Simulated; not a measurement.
# SiN+ (triplet): r2SCAN, PBE0 over a scan of the distance Si1–N2, cc-pVDZ, part 2 of 3

Gaussian basis; cc-pVDZ, all electrons in the functionals. The steps go on from the part before.

**11. r2SCAN, 4.918 Å**

Input file in.yaml:

```yaml
crystal:
  periodic: [false, false, false]
  atoms:
    - {symbol: Si, position_ang: [0.000000, 0.000000, 0.000000]}
    - {symbol: N, position_ang: [0.000000, 0.000000, 4.918000]}
basis:
  gaussian: {orbitals: cc-pVDZ}
total_charge: 1
magnetization: {spin_polarized: true, initial_magnetization: 2}
hamiltonian: {xc: {name: r2SCAN}}
output: {forces: true}
```

The run is started by

```sh
$ dft run in.yaml --threads 1 --pin off --events-out ev --progress --plain --max-ram 4096MiB --backend cpu
```

Standard output (excerpt; [...] marks lines left out):

```text
Functional definition: r2SCAN
  name "r2SCAN"
  cite "Furness, Kaplan, Ning, Perdew & Sun, J. Phys. Chem. Lett. 11, 8208 (2020) doi:10.1021/acs.jpclett.0c02405"
  cite "Furness, Kaplan, Ning, Perdew & Sun, J. Phys. Chem. Lett. 11, 9248 (2020) doi:10.1021/acs.jpclett.0c03077"
  parent r2scan
[...]
321 factors; integrals over basis functions are off by at most 2.9e-4 eV
[...]
mean field -9349.86201998 eV, -343.6010916701 hartree, gradient 1.7e-6 eV, S^2 3.011185; 10 other end points of the search recorded, 0 dependent functions left out
[...]
reference -9349.86202976 eV, -343.6010920297 hartree; 11, 9 occupied and 21, 23 virtual orbitals, 321 factors
Total energy: -9349.86202976 eV, -343.6010920297 hartree
Atom 0 at     0.000000     0.000000     0.000000 Å, force    -0.000000     0.000000     0.026540 eV/Å
Atom 1 at     0.000000     0.000000     4.918000 Å, force     0.000000     0.000000    -0.026540 eV/Å
Dipole moment:    -0.000000     0.000000    -1.543706 e Å
```

Wall time 4.3 s (1 thread of AMD EPYC 7R13, shared host).

From the report: ⟨S²⟩ of the determinant 3.011 (pure triplet: 2.00). The determinant of r2SCAN (⟨S²⟩ 3.01) is far from a pure spin state, so its energy mixes those of several spin states; that is harmless only where they are near-degenerate.

From 1.785 Å: +230.6 kJ/mol.

**12. r2SCAN, 6.183 Å**

Input file in.yaml:

```yaml
crystal:
  periodic: [false, false, false]
  atoms:
    - {symbol: Si, position_ang: [0.000000, 0.000000, 0.000000]}
    - {symbol: N, position_ang: [0.000000, 0.000000, 6.183000]}
basis:
  gaussian: {orbitals: cc-pVDZ}
total_charge: 1
magnetization: {spin_polarized: true, initial_magnetization: 2}
hamiltonian: {xc: {name: r2SCAN}}
```

The command is unchanged.

Standard output (excerpt; [...] marks lines left out):

```text
Functional definition: r2SCAN
  name "r2SCAN"
  cite "Furness, Kaplan, Ning, Perdew & Sun, J. Phys. Chem. Lett. 11, 8208 (2020) doi:10.1021/acs.jpclett.0c02405"
  cite "Furness, Kaplan, Ning, Perdew & Sun, J. Phys. Chem. Lett. 11, 9248 (2020) doi:10.1021/acs.jpclett.0c03077"
  parent r2scan
[...]
321 factors; integrals over basis functions are off by at most 9.6e-5 eV
[...]
mean field -9349.85119936 eV, -343.6006940199 hartree, gradient 8.3e-6 eV, S^2 3.011303; 10 other end points of the search recorded, 0 dependent functions left out
reference -9349.85120968 eV, -343.6006943990 hartree; 11, 9 occupied and 21, 23 virtual orbitals, 321 factors
Total energy: -9349.85120968 eV, -343.6006943990 hartree
```

Wall time 18 s (1 thread of AMD EPYC 7R13, shared host).

From the report: ⟨S²⟩ of the determinant 3.011 (pure triplet: 2.00). The determinant of r2SCAN (⟨S²⟩ 3.01) is far from a pure spin state, so its energy mixes those of several spin states; that is harmless only where they are near-degenerate.

From 1.785 Å: +231.6 kJ/mol.

**13. PBE0, 1.417 Å**

Input file in.yaml:

```yaml
crystal:
  periodic: [false, false, false]
  atoms:
    - {symbol: Si, position_ang: [0.000000, 0.000000, 0.000000]}
    - {symbol: N, position_ang: [0.000000, 0.000000, 1.417000]}
basis:
  gaussian: {orbitals: cc-pVDZ}
total_charge: 1
magnetization: {spin_polarized: true, initial_magnetization: 2}
hamiltonian: {xc: {name: PBE0}}
output: {forces: true, orbitals: {seedname: orbitals}}
```

Same command.

Standard output (excerpt; [...] marks lines left out):

```text
Functional definition: PBE0
  name "PBE0"
  cite "Adamo & Barone, J. Chem. Phys. 110, 6158 (1999) doi:10.1063/1.478522"
  cite "Perdew, Burke & Ernzerhof, Phys. Rev. Lett. 77, 3865 (1996) doi:10.1103/PhysRevLett.77.3865"
  parent pbe
[...]
321 factors; integrals over basis functions are off by at most 8.2e-4 eV
[...]
mean field -9346.82736776 eV, -343.4895702579 hartree, gradient 2.4e-5 eV, S^2 2.009643; 2 other end points of the search recorded, 0 dependent functions left out
[...]
reference -9346.82738477 eV, -343.4895708832 hartree; 11, 9 occupied and 21, 23 virtual orbitals, 321 factors
Total energy: -9346.82738477 eV, -343.4895708832 hartree
Atom 0 at     0.000000     0.000000     0.000000 Å, force     0.000000     0.000000   -17.331355 eV/Å
Atom 1 at     0.000000     0.000000     1.417000 Å, force    -0.000000    -0.000000    17.331355 eV/Å
Dipole moment:    -0.000000    -0.000000    -0.476847 e Å
```

It took 0.6 s on 1 thread of AMD EPYC 7R13, shared host.

From the report: ⟨S²⟩ of the determinant 2.010 (pure triplet: 2.00).

**14. PBE0, 1.636 Å**

Input file in.yaml:

```yaml
crystal:
  periodic: [false, false, false]
  atoms:
    - {symbol: Si, position_ang: [0.000000, 0.000000, 0.000000]}
    - {symbol: N, position_ang: [0.000000, 0.000000, 1.636000]}
basis:
  gaussian: {orbitals: cc-pVDZ}
total_charge: 1
magnetization: {spin_polarized: true, initial_magnetization: 2}
hamiltonian: {xc: {name: PBE0}}
output: {orbitals: {seedname: orbitals}}
```

Same command.

Standard output (excerpt; [...] marks lines left out):

```text
Functional definition: PBE0
  name "PBE0"
  cite "Adamo & Barone, J. Chem. Phys. 110, 6158 (1999) doi:10.1063/1.478522"
  cite "Perdew, Burke & Ernzerhof, Phys. Rev. Lett. 77, 3865 (1996) doi:10.1103/PhysRevLett.77.3865"
  parent pbe
[...]
321 factors; integrals over basis functions are off by at most 6.9e-4 eV
[...]
mean field -9348.65415647 eV, -343.5567035047 hartree, gradient 7.9e-6 eV, S^2 2.025110; 1 other end points of the search recorded, 0 dependent functions left out
reference -9348.65417365 eV, -343.5567041361 hartree; 11, 9 occupied and 21, 23 virtual orbitals, 321 factors
Total energy: -9348.65417365 eV, -343.5567041361 hartree
```

Run time: 0.82 s. Hardware: 1 thread of AMD EPYC 7R13, shared host.

From the report: ⟨S²⟩ of the determinant 2.025 (pure triplet: 2.00).

The fields below are evaluated on a grid from the run's orbitals.

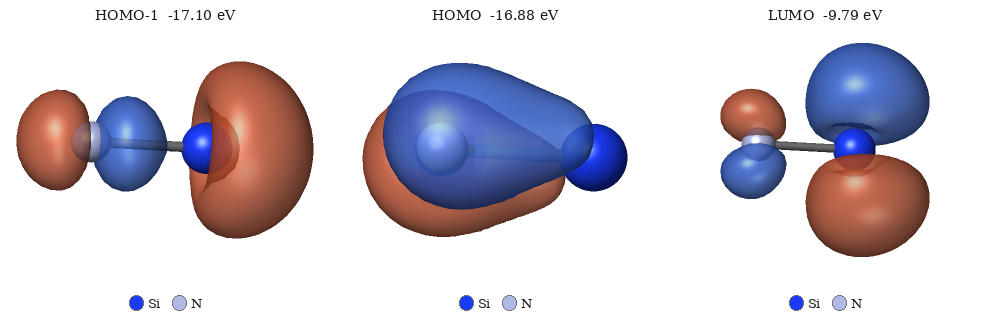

PBE0/cc-pVDZ orbitals (alpha spin) near the gap, drawn at the value that encloses 70 % of each; the two colours are the two signs.

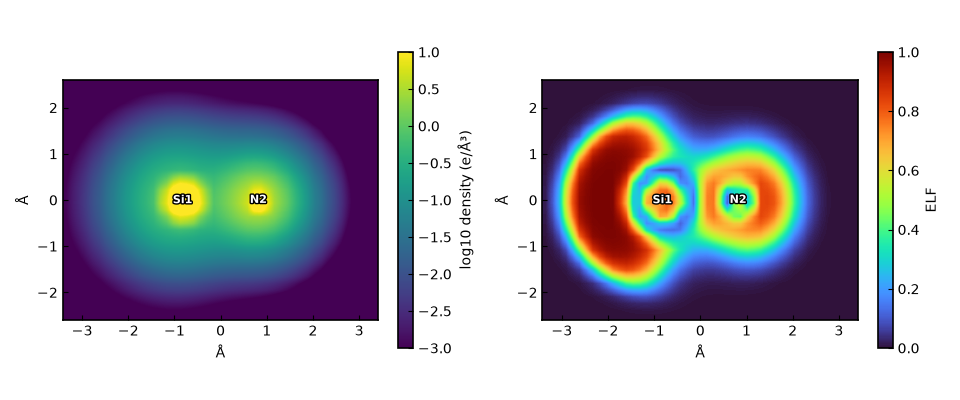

Density (left) and ELF (right) in a plane through or near 2 of the atoms.

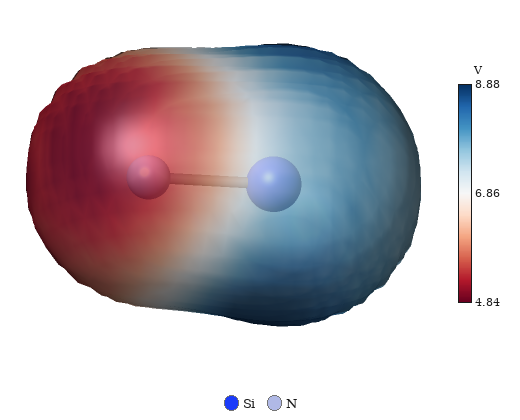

Electrostatic potential on the surface of density 0.002 e/bohr³; red is low, blue high. It runs from 4.84 V near N2 to 8.88 V near Si1.

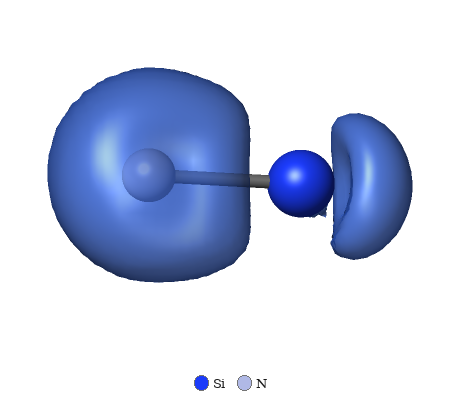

Spin density at ±0.07 e/Å³ (alpha excess blue, beta excess red).

**15. PBE0, 1.785 Å**

Input file in.yaml:

```yaml
crystal:
  periodic: [false, false, false]
  atoms:
    - {symbol: Si, position_ang: [0.000000, 0.000000, 0.000000]}
    - {symbol: N, position_ang: [0.000000, 0.000000, 1.785400]}
basis:
  gaussian: {orbitals: cc-pVDZ}
total_charge: 1
magnetization: {spin_polarized: true, initial_magnetization: 2}
hamiltonian: {xc: {name: PBE0}}
output: {forces: true, orbitals: {seedname: orbitals}}
```

The command is unchanged.

Standard output (excerpt; [...] marks lines left out):

```text
Functional definition: PBE0
  name "PBE0"
  cite "Adamo & Barone, J. Chem. Phys. 110, 6158 (1999) doi:10.1063/1.478522"
  cite "Perdew, Burke & Ernzerhof, Phys. Rev. Lett. 77, 3865 (1996) doi:10.1103/PhysRevLett.77.3865"
  parent pbe
[...]
321 factors; integrals over basis functions are off by at most 6.2e-4 eV
[...]
mean field -9348.92242055 eV, -343.5665620280 hartree, gradient 3.1e-6 eV, S^2 2.005704; 2 other end points of the search recorded, 0 dependent functions left out
[...]
reference -9348.92243731 eV, -343.5665626438 hartree; 11, 9 occupied and 21, 23 virtual orbitals, 321 factors
Total energy: -9348.92243731 eV, -343.5665626438 hartree
Atom 0 at     0.000000     0.000000     0.000000 Å, force     0.000000    -0.000000    -0.751218 eV/Å
Atom 1 at     0.000000     0.000000     1.785400 Å, force    -0.000000     0.000000     0.751218 eV/Å
Dipole moment:    -0.000000     0.000000    -0.519413 e Å
```

Wall time 1.4 s (1 thread of AMD EPYC 7R13, shared host).

From the report: ⟨S²⟩ of the determinant 2.006 (pure triplet: 2.00).

**16. PBE0, 2.006 Å**

in.yaml, as its differences from that of step 15:

```diff
@@ -4,3 +4,3 @@
     - {symbol: Si, position_ang: [0.000000, 0.000000, 0.000000]}
-    - {symbol: N, position_ang: [0.000000, 0.000000, 1.785400]}
+    - {symbol: N, position_ang: [0.000000, 0.000000, 2.006000]}
 basis:
```

Launched as before.

Standard output (excerpt; [...] marks lines left out):

```text
Functional definition: PBE0
  name "PBE0"
  cite "Adamo & Barone, J. Chem. Phys. 110, 6158 (1999) doi:10.1063/1.478522"
  cite "Perdew, Burke & Ernzerhof, Phys. Rev. Lett. 77, 3865 (1996) doi:10.1103/PhysRevLett.77.3865"
  parent pbe
[...]
321 factors; integrals over basis functions are off by at most 8.5e-4 eV
[...]
mean field -9348.67891382 eV, -343.5576133207 hartree, gradient 4.5e-6 eV, S^2 2.009988; 2 other end points of the search recorded, 0 dependent functions left out
[...]
reference -9348.67893056 eV, -343.5576139358 hartree; 11, 9 occupied and 21, 23 virtual orbitals, 321 factors
Total energy: -9348.67893056 eV, -343.5576139358 hartree
Atom 0 at     0.000000     0.000000     0.000000 Å, force     0.000000     0.000000     2.373350 eV/Å
Atom 1 at     0.000000     0.000000     2.006000 Å, force    -0.000000    -0.000000    -2.373350 eV/Å
Dipole moment:     0.000000     0.000000    -0.657875 e Å
```

Wall time 1.2 s (1 thread of AMD EPYC 7R13, shared host).

From the report: ⟨S²⟩ of the determinant 2.010 (pure triplet: 2.00).

From 1.785 Å: +23.5 kJ/mol.

Orbitals, density, ELF and potential are computed afterwards from the orbital file.

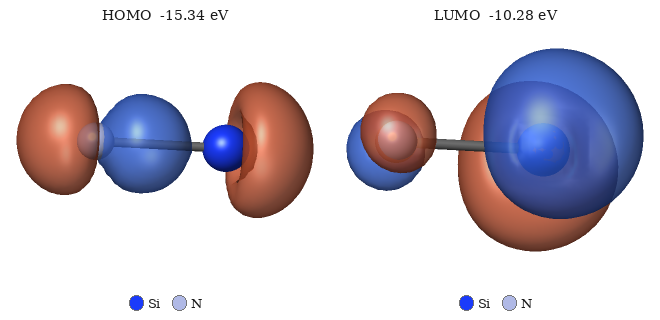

PBE0/cc-pVDZ orbitals (alpha spin) near the gap, drawn at the value that encloses 70 % of each; the two colours are the two signs.

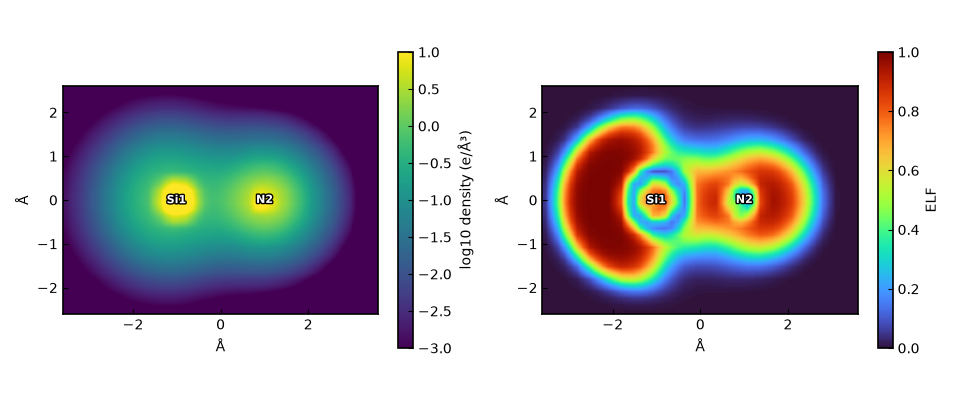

Density (left) and ELF (right) in a plane through or near 2 of the atoms.

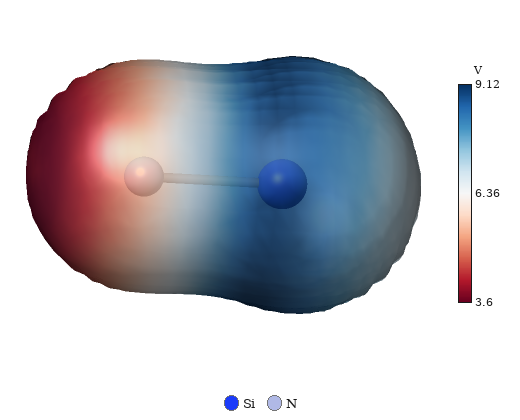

The potential that a unit positive charge feels on the 0.002 e/bohr³ surface, from 3.60 V near N2 to 9.12 V near Si1.

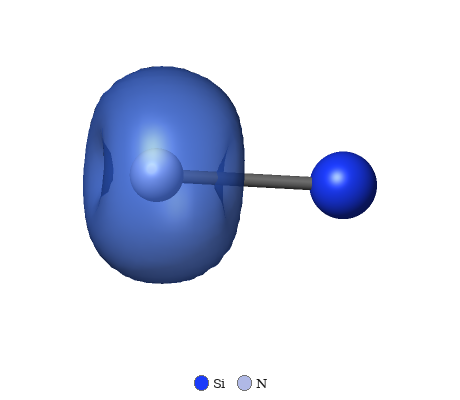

Spin density at ±0.07 e/Å³ (alpha excess blue, beta excess red).

**17. PBE0, 2.177 Å**

in.yaml, as its differences from that of step 16:

```diff
@@ -4,3 +4,3 @@
     - {symbol: Si, position_ang: [0.000000, 0.000000, 0.000000]}
-    - {symbol: N, position_ang: [0.000000, 0.000000, 2.006000]}
+    - {symbol: N, position_ang: [0.000000, 0.000000, 2.177000]}
 basis:
```

The command is unchanged.

Standard output (excerpt; [...] marks lines left out):

```text
Functional definition: PBE0
  name "PBE0"
  cite "Adamo & Barone, J. Chem. Phys. 110, 6158 (1999) doi:10.1063/1.478522"
  cite "Perdew, Burke & Ernzerhof, Phys. Rev. Lett. 77, 3865 (1996) doi:10.1103/PhysRevLett.77.3865"
  parent pbe
[...]
321 factors; integrals over basis functions are off by at most 7.7e-4 eV
[...]
mean field -9348.20049821 eV, -343.5400318714 hartree, gradient 2.2e-5 eV, S^2 2.026613; 2 other end points of the search recorded, 0 dependent functions left out
[...]
reference -9348.20051490 eV, -343.5400324847 hartree; 11, 9 occupied and 21, 23 virtual orbitals, 321 factors
Total energy: -9348.20051490 eV, -343.5400324847 hartree
Atom 0 at     0.000000     0.000000     0.000000 Å, force    -0.000000    -0.000000     3.048861 eV/Å
Atom 1 at     0.000000     0.000000     2.177000 Å, force     0.000000     0.000000    -3.048861 eV/Å
Dipole moment:    -0.000000     0.000000    -0.742877 e Å
```

Run time: 1.1 s. Hardware: 1 thread of AMD EPYC 7R13, shared host.

From the report: ⟨S²⟩ of the determinant 2.027 (pure triplet: 2.00).

From 1.785 Å: +69.7 kJ/mol.

(Part 2 of 3 ends here.)
